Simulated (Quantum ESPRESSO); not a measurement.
# Magnetism of MnF₂ against volume

MnF₂ in the tetragonal space group P4₂/mnm, a = 4.874 Å and c = 3.311 Å. Three magnetic states were followed over a range of volumes, computed with PBE+U in Quantum ESPRESSO (a plane-wave cutoff of 544 eV and 6 × 6 × 6 k-points), with U = 4 eV on Mn d; the cell was scaled and nothing relaxed.

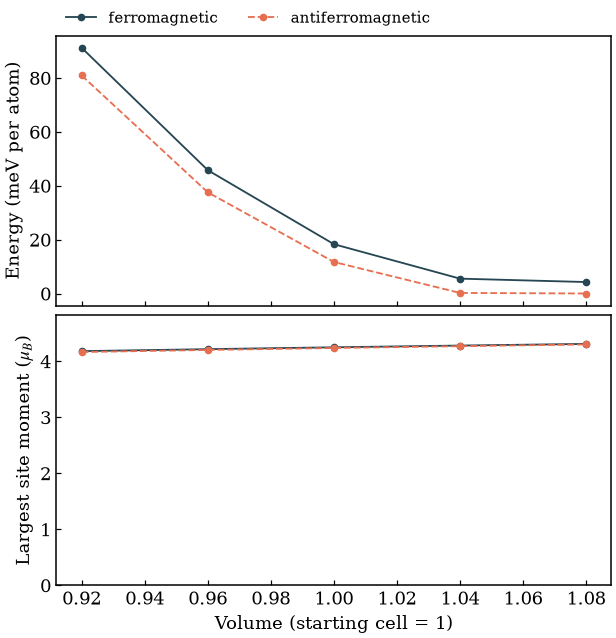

In the antiferromagnetic state all 8 magnetic neighbours at 3.82 Å are antiparallel. Of the states tried, the antiferromagnetic one is lowest at every volume. In the antiferromagnetic state the largest moment grows from 4.16 to 4.30 μB as the cell expands from 0.92 to 1.08. A run without spin lies far above, by 1527 meV per atom in the starting cell, and isn't drawn. The measured Néel temperature is about 67 K (arXiv:2412.03545); whether that order has the same pattern isn't checked here.

Wall times in the study that this comes from, which may hold more runs than are used here (Quantum ESPRESSO's pw.x, SCF, MnF2, 6 atoms, k-mesh 6×6×6, cutoff 544.2 eV), all on 2 MPI ranks of Intel Xeon at 2.70GHz, shared host:

| level | runs | wall time |
| --- | --- | --- |
| PBE+U, spin-polarised | 10 | 1.9 to 2.5 min each |
| PBE+U | 5 | 48 to 66 s each |

[This study's Quantum ESPRESSO runs used version 7.5.]
